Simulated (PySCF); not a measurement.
## Energy and gradient calculation of C₅H₈O (part 1 of 2)

C₅H₈O, computed with r2SCAN/def2-SVPD, RKS (PySCF 2.14.0).

The geometry comes from this level: PBE0-D4/def2-TZVP. Figures and captions count atoms from 1; the log counts them from 0 in places.

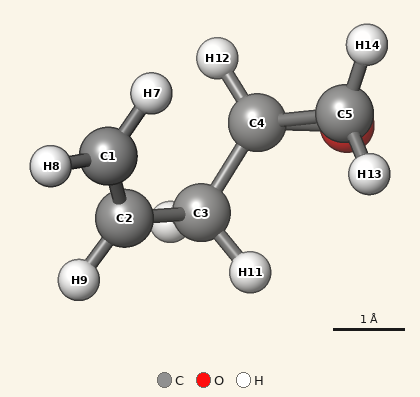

**Figure 1.** The structure (ball-and-stick view, seen at a tilt; atoms are numbered from 1 in the order of the input). Bond lengths as drawn: C–C 1.33 to 1.50 Å, C–H 1.08 to 1.10 Å and C–O 1.42 Å.

## The input (calc.py)
```python
# C=CCC1CO1
import pyscf.grad
from pyscf import gto, dft

mol = gto.Mole()
mol.atom = [
    ('C', (-1.874200, -0.039900, 0.649600)),
    ('C', (-0.766100, 0.144200, 1.354300)),
    ('C', (0.633800, 0.000000, 0.850300)),
    ('C', (0.746800, -0.535300, -0.544000)),
    ('C', (0.819900, 0.347000, -1.703400)),
    ('O', (1.978800, -0.303000, -1.207900)),
    ('H', (-1.852400, -0.322500, -0.397200)),
    ('H', (-2.851000, 0.090100, 1.100100)),
    ('H', (-0.853200, 0.430500, 2.400100)),
    ('H', (1.193000, -0.655000, 1.530400)),
    ('H', (1.144400, 0.969700, 0.895100)),
    ('H', (0.347100, -1.537100, -0.698000)),
    ('H', (0.788600, 1.423300, -1.548400)),
    ('H', (0.470800, 0.001800, -2.673400)),
]
mol.spin = 0
mol.max_memory = 1860
mol.basis = 'def2-svpd'
mol.verbose = 4
mol.build()

mf = dft.RKS(mol)
mf.xc = 'r2scan'
mf.grids.level = 5
mf.conv_tol = 1e-10
mf.kernel()
if not mf.converged:
    mf = mf.newton().run(mf.mo_coeff, mf.mo_occ)

etot = mf.e_tot
print('E(%s) = %.9f' % ('R2SCAN', etot))
grad = mf.Gradients().kernel()
mf.analyze()
```

Machine: 1 thread of Intel Xeon @ 2.70GHz, 189 GiB of memory available, shared host.

Launched with:
```bash
OMP_NUM_THREADS=1 python calc.py
```

## Log
```
PySCF version 2.14.0

[INPUT] num. atoms = 14
[INPUT] num. electrons = 46
[INPUT] charge = 0
[INPUT] spin (= nelec alpha-beta = 2S) = 0
[INPUT] symmetry False subgroup None
[INPUT] Mole.unit = angstrom
[INPUT] Symbol           X                Y                Z      unit          X                Y                Z       unit  Magmom
[INPUT]  1 C     -1.874200000000  -0.039900000000   0.649600000000 AA   -3.541724702660  -0.075400072370   1.227566090517 Bohr   0.0
[INPUT]  2 C     -0.766100000000   0.144200000000   1.354300000000 AA   -1.447719184029   0.272498507162   2.559256090498 Bohr   0.0
[INPUT]  3 C      0.633800000000   0.000000000000   0.850300000000 AA    1.197708417749   0.000000000000   1.606834123718 Bohr   0.0
[INPUT]  4 C      0.746800000000  -0.535300000000  -0.544000000000 AA    1.411247469825  -1.011570394480  -1.028011011763 Bohr   0.0
[INPUT]  5 C      0.819900000000   0.347000000000  -1.703400000000 AA    1.549386449531   0.655734965224  -3.218959480584 Bohr   0.0
[INPUT]  6 O      1.978800000000  -0.303000000000  -1.207900000000 AA    3.739390055289  -0.572587015743  -2.282600185862 Bohr   0.0
[INPUT]  7 H     -1.852400000000  -0.322500000000  -0.397200000000 AA   -3.500528673144  -0.609436675172  -0.750599216677 Bohr   0.0
[INPUT]  8 H     -2.851000000000   0.090100000000   1.100100000000 AA   -5.387609181135   0.170264323823   2.078887709634 Bohr   0.0
[INPUT]  9 H     -0.853200000000   0.430500000000   2.400100000000 AA   -1.612314329479   0.813527096625   4.535531671569 Bohr   0.0
[INPUT] 10 H      1.193000000000  -0.655000000000   1.530400000000 AA    2.254443266606  -1.237770611590   2.892036861034 Bohr   0.0
[INPUT] 11 H      1.144400000000   0.969700000000   0.895100000000 AA    2.162602576952   1.832467422991   1.691493854098 Bohr   0.0
[INPUT] 12 H      0.347100000000  -1.537100000000  -0.698000000000 AA    0.655923937837  -2.904698026069  -1.319028834946 Bohr   0.0
[INPUT] 13 H      0.788600000000   1.423300000000  -1.548400000000 AA    1.490238021832   2.689647193093  -2.926051931277 Bohr   0.0
[INPUT] 14 H      0.470800000000   0.001800000000  -2.673400000000 AA    0.889683059445   0.003401507024  -5.051993821412 Bohr   0.0

nuclear repulsion = 228.198856453433
number of shells = 81
number of NR pGTOs = 263
number of NR cGTOs = 187
basis = def2-svpd
ecp = {}

******** <class 'pyscf.dft.rks.RKS'> ********
method = RKS
initial guess = minao
damping factor = 0
level_shift factor = 0
DIIS = <class 'pyscf.scf.diis.CDIIS'>
diis_start_cycle = 1
diis_space = 8
diis_damp = 0
SCF conv_tol = 1e-10
SCF conv_tol_grad = None
SCF max_cycles = 50
direct_scf = True
direct_scf_tol = 1e-13
XC library pyscf.dft.libxc version 7.0.0
    S. Lehtola, C. Steigemann, M. J.T. Oliveira, and M. A.L. Marques.,  SoftwareX 7, 1–5 (2018)
XC functionals = r2scan
    J. W. Furness, A. D. Kaplan, J. Ning, J. P. Perdew, and J. Sun.,  J. Phys. Chem. Lett. 11, 8208-8215 (2020)
    J. W. Furness, A. D. Kaplan, J. Ning, J. P. Perdew, and J. Sun.,  J. Phys. Chem. Lett. 11, 9248-9248 (2020)
    J. W. Furness, A. D. Kaplan, J. Ning, J. P. Perdew, and J. Sun.,  J. Phys. Chem. Lett. 11, 8208-8215 (2020)
    J. W. Furness, A. D. Kaplan, J. Ning, J. P. Perdew, and J. Sun.,  J. Phys. Chem. Lett. 11, 9248-9248 (2020)
radial grids:
    Treutler-Ahlrichs [JCP 102, 346 (1995); DOI:10.1063/1.469408] (M4) radial grids

becke partition: Becke, JCP 88, 2547 (1988); DOI:10.1063/1.454033
pruning grids: <function nwchem_prune>
grids dens level: 5
symmetrized grids: False
atomic radii adjust function: <function treutler_atomic_radii_adjust>
small_rho_cutoff = 0
Set gradient conv threshold to 1e-05
Initial guess from minao.
tot grids = 446192
init E= -270.659834937931
  HOMO = -0.322521054137295  LUMO = -0.0902102928458919  gap/eV = 6.32150
cycle= 1 E= -270.069568483381  delta_E= 0.59  |g|= 0.596  |ddm|= 5.68
  HOMO = -0.107532212777988  LUMO = 0.0277792581539416  gap/eV = 3.68201
cycle= 2 E= -269.895224769583  delta_E= 0.174  |g|=  1.1  |ddm|= 2.58
  HOMO = -0.227384519096673  LUMO = -0.00465224369703821  gap/eV = 6.06085
cycle= 3 E= -270.14419751599  delta_E= -0.249  |g|= 0.179  |ddm|= 1.59
  HOMO = -0.241604723638586  LUMO = -0.0250887263141855  gap/eV = 5.89170
cycle= 4 E= -270.151289306044  delta_E= -0.00709  |g|= 0.0371  |ddm|= 0.336
  HOMO = -0.241449796385009  LUMO = -0.0208872935566711  gap/eV = 6.00181
cycle= 5 E= -270.151625661506  delta_E= -0.000336  |g|= 0.00732  |ddm|= 0.106
  HOMO = -0.241679884816178  LUMO = -0.0213609567312867  gap/eV = 5.99518
cycle= 6 E= -270.151635302271  delta_E= -9.64e-06  |g|= 0.0038  |ddm|= 0.0224
  HOMO = -0.241670706353352  LUMO = -0.0213496536653448  gap/eV = 5.99524
cycle= 7 E= -270.151638765712  delta_E= -3.46e-06  |g|= 0.000793  |ddm|= 0.00658
  HOMO = -0.241711516399442  LUMO = -0.0213590259934486  gap/eV = 5.99610
cycle= 8 E= -270.151638894615  delta_E= -1.29e-07  |g|= 0.000448  |ddm|= 0.00215
  HOMO = -0.241717889482721  LUMO = -0.0213665493754305  gap/eV = 5.99607
cycle= 9 E= -270.151638948248  delta_E= -5.36e-08  |g|= 8.74e-05  |ddm|= 0.000727
  HOMO = -0.241721601667628  LUMO = -0.0213714960151528  gap/eV = 5.99603
cycle= 10 E= -270.151638950125  delta_E= -1.88e-09  |g|= 1.79e-05  |ddm|= 0.000242
  HOMO = -0.241723553201141  LUMO = -0.0213708687610761  gap/eV = 5.99610
cycle= 11 E= -270.151638950174  delta_E= -4.92e-11  |g|= 1.17e-05  |ddm|= 5.58e-05
  HOMO = -0.24172230110268  LUMO = -0.02137115530335  gap/eV = 5.99606
cycle= 12 E= -270.151638950207  delta_E= -3.33e-11  |g|= 1.17e-06  |ddm|= 2.32e-05
  HOMO = -0.241722558625748  LUMO = -0.0213711172444331  gap/eV = 5.99607
```

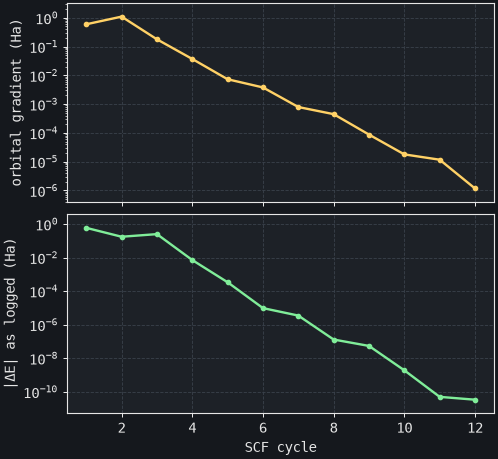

**Figure 2.** Convergence of the self-consistent field: orbital gradient and size of the energy change against the SCF cycle. The residual falls almost steadily, with no more than small rises.

```
Extra cycle  E= -270.151638950207  delta_E= -5.68e-14  |g|= 1.59e-06  |ddm|= 5.95e-06
converged SCF energy = -270.151638950207
E(R2SCAN) = -270.151638950

******** <class 'pyscf.grad.rks.Gradients'> for <class 'pyscf.dft.rks.RKS'> ********
unit = Eh/Bohr
grid_response = False
--------------- RKS gradients ---------------
         x                y                z
0 C     0.0076873547     0.0012320505     0.0043893677
1 C    -0.0081802332    -0.0008990168    -0.0036619996
2 C     0.0013550602     0.0004289460     0.0004225626
3 C     0.0021877164     0.0000003234    -0.0033318235
4 C     0.0023656427    -0.0017130502     0.0020539056
5 O    -0.0088363970     0.0013445621     0.0008780501
6 H    -0.0001424124     0.0015432635     0.0057999024
7 H     0.0051194996    -0.0007380585    -0.0023315865
8 H     0.0003563995    -0.0015800319    -0.0057840026
9 H    -0.0029554669     0.0027696136    -0.0033068096
10 H    -0.0027445795    -0.0042668085    -0.0004645975
11 H     0.0022484971     0.0058188890     0.0007952015
12 H    -0.0001242027    -0.0060960228    -0.0009814059
13 H     0.0016864712     0.0021507476     0.0055312249
----------------------------------------------
**** SCF Summaries ****
Total Energy =                        -270.151638950207314
Nuclear Repulsion Energy =             228.198856453432938
One-electron Energy =                 -816.507794530496767
Two-electron Energy =                  318.157299126856515
Two-electron Coulomb Energy =          356.626558466865049
DFT Exchange-Correlation Energy =      -38.469259340008506
HOMO-LUMO gap [eV] =                     5.996068131490353
**** MO energy ****
MO #1   energy= -18.9837111159106  occ= 2
MO #2   energy= -10.108098329138   occ= 2
MO #3   energy= -10.1020754614739  occ= 2
MO #4   energy= -10.0620143880954  occ= 2
MO #5   energy= -10.0613129837273  occ= 2
MO #6   energy= -10.0466417966426  occ= 2
MO #7   energy= -1.04334306941616  occ= 2
MO #8   energy= -0.769694471023099 occ= 2
MO #9   energy= -0.680703493288079 occ= 2
MO #10  energy= -0.626991964663513 occ= 2
MO #11  energy= -0.582554938969514 occ= 2
MO #12  energy= -0.520997031753678 occ= 2
MO #13  energy= -0.480960198685352 occ= 2
MO #14  energy= -0.45244836934684  occ= 2
MO #15  energy= -0.440099976358306 occ= 2
MO #16  energy= -0.393922442373288 occ= 2
MO #17  energy= -0.385271429973597 occ= 2
MO #18  energy= -0.371896525887089 occ= 2
MO #19  energy= -0.339845444716981 occ= 2
MO #20  energy= -0.322286252895606 occ= 2
MO #21  energy= -0.283226590494145 occ= 2
MO #22  energy= -0.247329782767992 occ= 2
MO #23  energy= -0.241722558625748 occ= 2
MO #24  energy= -0.0213711172444331 occ= 0
MO #25  energy= 0.0361383900111631 occ= 0
MO #26  energy= 0.04741160800747   occ= 0
MO #27  energy= 0.0543417705805633 occ= 0
MO #28  energy= 0.0659481046198764 occ= 0
MO #29  energy= 0.0703105417775141 occ= 0
MO #30  energy= 0.0894173114902888 occ= 0
MO #31  energy= 0.0994151986781238 occ= 0
MO #32  energy= 0.109573226407903  occ= 0
MO #33  energy= 0.125948294174429  occ= 0
MO #34  energy= 0.133113621236046  occ= 0
MO #35  energy= 0.140835787565918  occ= 0
MO #36  energy= 0.156889880918071  occ= 0
MO #37  energy= 0.160616208565841  occ= 0
MO #38  energy= 0.169200176706509  occ= 0
MO #39  energy= 0.182305503940014  occ= 0
MO #40  energy= 0.193852592339777  occ= 0
MO #41  energy= 0.199006179980035  occ= 0
MO #42  energy= 0.208066242600661  occ= 0
MO #43  energy= 0.223847395072767  occ= 0
MO #44  energy= 0.227653655599569  occ= 0
MO #45  energy= 0.233035418338624  occ= 0
MO #46  energy= 0.253303171451399  occ= 0
MO #47  energy= 0.255478147173058  occ= 0
MO #48  energy= 0.278080271565176  occ= 0
MO #49  energy= 0.284717009717025  occ= 0
MO #50  energy= 0.287995934256372  occ= 0
MO #51  energy= 0.309283625181132  occ= 0
MO #52  energy= 0.314888679664363  occ= 0
MO #53  energy= 0.317132616493701  occ= 0
MO #54  energy= 0.332600910220821  occ= 0
MO #55  energy= 0.3390630192268    occ= 0
MO #56  energy= 0.343941348931563  occ= 0
MO #57  energy= 0.359907573487601  occ= 0
MO #58  energy= 0.364959343257036  occ= 0
MO #59  energy= 0.372191720451065  occ= 0
MO #60  energy= 0.386525376134463  occ= 0
MO #61  energy= 0.399304951599589  occ= 0
MO #62  energy= 0.404147768863911  occ= 0
MO #63  energy= 0.421671737741687  occ= 0
MO #64  energy= 0.424802441561934  occ= 0
MO #65  energy= 0.425649794674657  occ= 0
MO #66  energy= 0.434653130172967  occ= 0
MO #67  energy= 0.446293344950451  occ= 0
MO #68  energy= 0.448490391902451  occ= 0
MO #69  energy= 0.458630646531703  occ= 0
MO #70  energy= 0.465283634390965  occ= 0
MO #71  energy= 0.474754957897459  occ= 0
MO #72  energy= 0.482133763996996  occ= 0
MO #73  energy= 0.486527320840988  occ= 0
MO #74  energy= 0.489465520301662  occ= 0
MO #75  energy= 0.499374884208397  occ= 0
MO #76  energy= 0.502796876464049  occ= 0
MO #77  energy= 0.517907638649789  occ= 0
MO #78  energy= 0.519109685849585  occ= 0
MO #79  energy= 0.527178777895789  occ= 0
MO #80  energy= 0.533189657549086  occ= 0
MO #81  energy= 0.54551518184877   occ= 0
MO #82  energy= 0.559314205040619  occ= 0
MO #83  energy= 0.561166204816303  occ= 0
MO #84  energy= 0.566241466647303  occ= 0
MO #85  energy= 0.575123887220722  occ= 0
MO #86  energy= 0.5937945306015    occ= 0
MO #87  energy= 0.600449180701527  occ= 0
MO #88  energy= 0.611825991794103  occ= 0
MO #89  energy= 0.643234804788359  occ= 0
MO #90  energy= 0.655420828892234  occ= 0
MO #91  energy= 0.666846959969419  occ= 0
MO #92  energy= 0.67827522793432   occ= 0
MO #93  energy= 0.69049463483534   occ= 0
MO #94  energy= 0.699127651054816  occ= 0
MO #95  energy= 0.712567329381468  occ= 0
MO #96  energy= 0.723466788873773  occ= 0
MO #97  energy= 0.739206855071283  occ= 0
MO #98  energy= 0.768878587528699  occ= 0
MO #99  energy= 0.81316682010297   occ= 0
MO #100 energy= 0.82752381633694   occ= 0
MO #101 energy= 0.85745208683164   occ= 0
MO #102 energy= 0.897773053366488  occ= 0
MO #103 energy= 0.912141660804991  occ= 0
MO #104 energy= 0.936896012641918  occ= 0
MO #105 energy= 0.947568937848711  occ= 0
```

Timing: the PySCF run behind this (14 atoms in its input) took 3.4 min on one thread of Intel Xeon at 2.7 GHz. The machine was shared with other jobs.
